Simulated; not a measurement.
# ScAl3 (Pm-3m): phonons up a ladder of methods, part 3 of 3

Which level is worth its cost for the vibrations of ScAl3 (Pm-3m)?

DFT PBEsol, scalar-relativistic, plane waves, PAW (the session's first sound run).

So far, highest optical mode at the zone centre (no LO-TO term) (cm⁻¹): step 4 (phonons at this level, cutoff 420 eV, level PBEsol, PAW) 338; step 6 (LDA, PAW, cell volume -2.9 %) 343; step 8 (PBE, PAW, cell volume +2.5 %) 329; step 10 (PBE+D3(BJ), PAW, cell volume -1.6 %) 351.

## Step 11: Relaxation at the next level, cutoff 500 eV, level r2SCAN, PAW (continued)

Level of this step: DFT r2SCAN, scalar-relativistic, plane waves, PAW.

The steps of the relaxation:

```tsv
step	energy less that of the first step (eV)	largest force component (eV/Å)	pressure (GPa)	volume (Å³)
1	0.0000	0.0000	1.01	67.50
2	-0.0008	0.0000	-0.71	68.74
3	-0.0021	0.0000	-0.01	68.22
4	-0.0021	0.0000	0.00	68.21
5*	-0.0022	0.0000	0.00	68.21
```

Relaxation steps marked * repeat the geometry before them on a plane-wave basis chosen anew for their cell, so energy and pressure can jump there.

Forces are held to the 48 operations that the run works with; a distortion that breaks them can't arise in this run.

```tsv
conventional cell, symmetrised	before	after	change
a (Å)	4.072	4.086	+0.4 %
b (Å)	4.072	4.086	+0.4 %
c (Å)	4.072	4.086	+0.4 %
volume (Å³/atom)	16.87	17.05	+1.1 %
```

Final coordinates:

```cif
data_structure
_symmetry_space_group_name_H-M 'P 1'
_symmetry_Int_Tables_number 1
_cell_length_a 4.0859
_cell_length_b 4.0859
_cell_length_c 4.0859
_cell_angle_alpha 90.000
_cell_angle_beta 90.000
_cell_angle_gamma 90.000
_cell_volume 68.21
loop_
_atom_site_label
_atom_site_type_symbol
_atom_site_fract_x
_atom_site_fract_y
_atom_site_fract_z
_atom_site_occupancy
Sc1 Sc 0.00000 0.00000 0.00000 1
Al2 Al 0.50000 0.00000 0.50000 1
Al3 Al 0.00000 0.50000 0.50000 1
Al4 Al 0.50000 0.50000 0.00000 1
```

The volume is 17.05 Å³/atom, +1.1 % against the base level.

## Step 12: Phonons at this level, cutoff 500 eV, level r2SCAN, PAW

Phonons at this level's own cell.

File input.yaml:

```yaml
crystal:
  lattice:
    - [4.0858621614, 0.0, 0.0]
    - [0.0, 4.0858621614, 0.0]
    - [0.0, 0.0, 4.0858621614]
  atoms:
    - { symbol: Sc, position: [0.0, 0.0, 0.0] }
    - { symbol: Al, position: [0.5, 0.0, 0.5] }
    - { symbol: Al, position: [0.0, 0.5, 0.5] }
    - { symbol: Al, position: [0.5, 0.5, 0.0] }
kpoints:
  mp_grid: { grid: [12, 12, 12] }
hamiltonian:
  xc: r2scan
scf:
  occupations: { method: methfessel_paxton, width: 0.2 }
output:
  eigenvalues: true
phonons:
  method: dfpt
```

The run is started by

```sh
$ dft run input.yaml --threads 4 --pin off --max-ram 16384MiB --backend cpu --events-out ev --progress --plain --runs-dir out
```

Numbers of over 12 decimals in the logs are rounded to 6 here.

The program printed:

```text
[...]
Crystal: 4 atoms, lattice volume = 68.210 Å³
Basis set: ecut = 500 eV, 1743 PW (Γ), exchange–correlation on 150×150×150 points (125 copies of the dense FFT grid, shifted against one another)
Bands: 14, of which v1, the nominal top of the filled ones, is band 10 counted from 1 (9 counted from 0)
Symmetry: 48 space group operations
k-points: 518 of 1728 (irreducible under 2 space group operations, time reversal used)
[...]
k-point 1: bands = [... 6 lower, 6.6468, 7.2995, 7.2995, 7.8003, 10.6727, 10.6727, 10.7434, 10.9131]
  k-point 2: bands = [... 6 lower, 6.7976, 7.3315, 7.3315, 8.3972, 10.5569, 10.5569, 10.8060, 11.5906]
  k-point 517: bands = [... 6 lower, 4.3019, 4.4720, 6.0215, 6.0215, 6.0215, 10.3837, 12.2009, 12.2009]
[...]
ASR residual: 7.567e-4 → 0.000e0 eV/Å²; symmetrization residual: 1.775e-5 eV/Å²
  ASR residual per site (eV/Å²): 7.57e-4 2.33e-5 2.33e-5 2.33e-5
[...]
[key lines of the parts left out:]
SCF converged after 10 iterations
Free energy (F): -3763.767794 eV
Fermi energy:    9.331929 eV
```

It took 2.2 min on 4 threads of Arm Neoverse V2, shared host; peak memory 2.9 GiB; 8.5 min of CPU time.

The highest optical mode at the zone centre (no LO-TO term) is 345.7 cm⁻¹, +7.8 cm⁻¹ against the base run, at a volume +1.1 % from the base. Acoustic zeros apart, the lowest mode solved is real, 246 cm⁻¹.

## Step 13: The series together

Times are for 4 threads of Arm Neoverse V2, shared host. The series side by side:

```tsv
no.	level	highest optical mode at the zone centre (no LO-TO term) (cm⁻¹)	volume per atom (Å³)	lowest optical zone-centre mode (cm⁻¹)	time	memory (GiB)
1	PBEsol, PAW	337.9	16.87	243.5	26 s	1.3
2	LDA, PAW	342.8	16.39	248.2	26 s	1.3
3	PBE, PAW	329.0	17.30	233.3	27 s	1.3
4	PBE+D3(BJ), PAW	351.3	16.60	250.0	27 s	1.3
5	r2SCAN, PAW	345.7	17.05	246.0	2.2 min	2.9
```

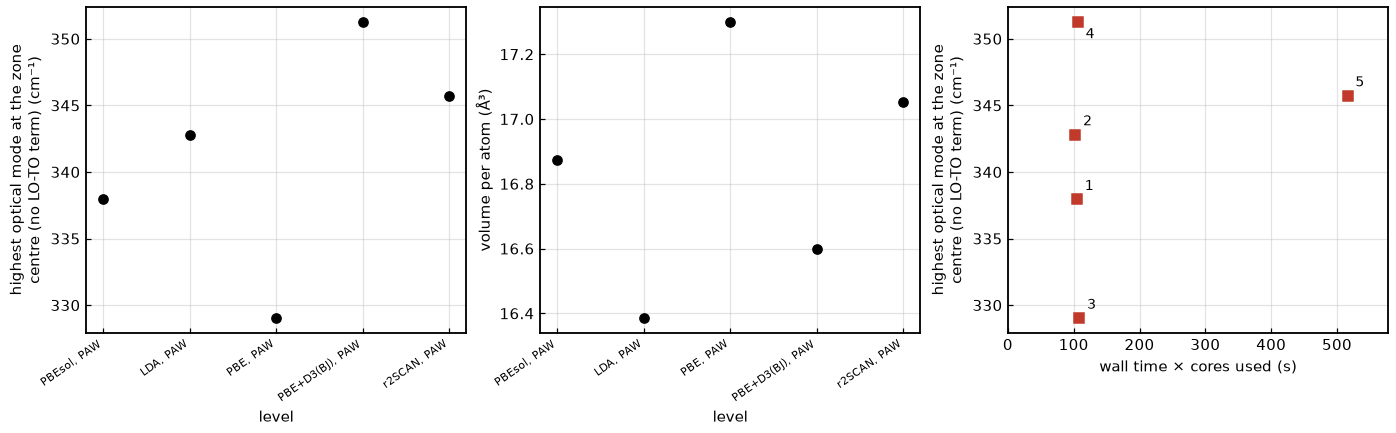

The series as plots; the last panel sets the first result against cost, with the runs numbered as in the table.

## Step 14: The ladder

All rungs together, with their cost.

Cost is the CPU time of the rung's last relaxation and its phonon run. Ladder, by row:

```tsv
level	volume (Å³/atom)	gap on mesh (eV)	highest optical mode at Γ (cm⁻¹)	lowest solved mode, acoustic zeros apart (cm⁻¹)	highest frequency (cm⁻¹)	zero-point energy (eV/cell)	mean ε∞	core-minutes
PBEsol, PAW	16.88	0	337.9	243.5	–	–	–	1.9
LDA, PAW	16.39	0	342.8	248.2	–	–	–	2.1
PBE, PAW	17.3	0	329	233.3	–	–	–	2.2
PBE+D3(BJ), PAW	16.6	0	351.3	250	–	–	–	2.1
r2SCAN, PAW	17.05	0	345.7	246	–	–	–	9.2
```

## Step 15: Results

| Property | Result |
| --- | --- |
| highest optical mode at the zone centre (no LO-TO term), PBEsol, PAW | 338 cm⁻¹ |
| highest optical mode at the zone centre (no LO-TO term), LDA, PAW | 343 cm⁻¹ |
| highest optical mode at the zone centre (no LO-TO term), PBE, PAW | 329 cm⁻¹ |
| highest optical mode at the zone centre (no LO-TO term), PBE+D3(BJ), PAW | 351 cm⁻¹ |
| highest optical mode at the zone centre (no LO-TO term), r2SCAN, PAW | 346 cm⁻¹ |

By the CPU time of the phonon run, the cheapest rung within 2 % of the dearest one (r2SCAN, PAW, 346 cm⁻¹) in this frequency is LDA, PAW (343 cm⁻¹). Cost alone does not say which rung is right; that takes a measurement or a higher method. Across the rungs the highest optical mode at the zone centre (no LO-TO term) spans 329 cm⁻¹ (PBE, PAW) to 351 cm⁻¹ (PBE+D3(BJ), PAW), a spread of 6.6 % of the base value, while the cell spans 16.39 (LDA, PAW) to 17.30 Å³/atom (PBE, PAW). The phonon runs cost from 98 s (LDA, PAW) to 8.5 min (r2SCAN, PAW) of CPU time. The lowest optical mode at Γ spans 233 cm⁻¹ (PBE, PAW) to 250 cm⁻¹ (PBE+D3(BJ), PAW). With no gap, or one that is small against the smearing, the frequencies hang on the k mesh and the smearing, most of all near Kohn anomalies. In the phonons the program treats the change of the C6 weights of the dispersion term with coordination only in part. These are harmonic frequencies at zero temperature: anharmonic shifts, linewidths and thermal expansion are left out.

[Logs are printed without paths, hosts, clocks, repeated set-up lines and the standing remarks that a program may print on its own settings, such as how far it seeks lower states.]

[Hosts, paths, dates, database ids (printed as entryN), source tags and the programs' standing remarks are cut or masked in the printed files.]
